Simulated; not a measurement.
# Structure of InAg₃

InAg₃ (space group Pm3̄m, No. 221), with a = 4.140 Å. Cell and atoms were relaxed with PBEsol.

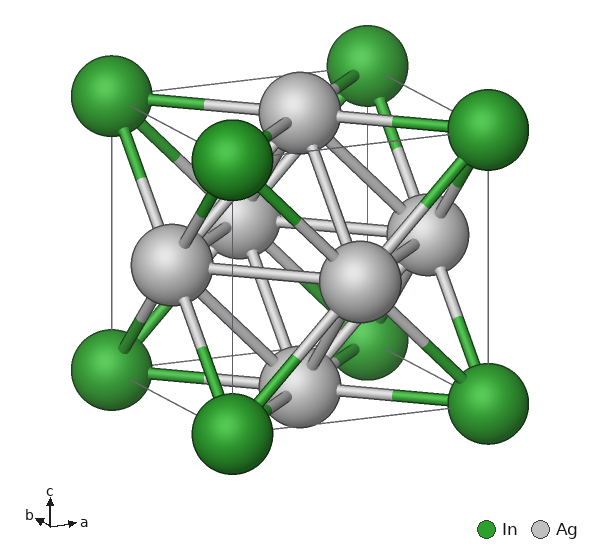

An atom on a face belongs half to this cell, one on an edge a quarter and one at a corner an eighth, since the neighbouring cells share it. That gives:

| element | place | drawn | share of each | atoms |
| --- | --- | --- | --- | --- |
| In | at a corner | 8 | 1/8 | 1 |
| Ag | on a face | 6 | 1/2 | 3 |

So the cell holds 1 In and 3 Ag, which is one formula unit of InAg₃.

Its volume is 70.96 Å³ and the atoms in it weigh 438.42 u, so the density is 438.42 × 1.6605 / 70.96 = 10.26 g/cm³.

Whether InAg₃ takes this structure at room conditions isn't tested here.

The run (cell relaxation, PBEsol, InAg3, 4 atoms, k-mesh 9×9×9, cutoff 420 eV) took 11 s on 4 threads of Arm Neoverse N1, shared host.
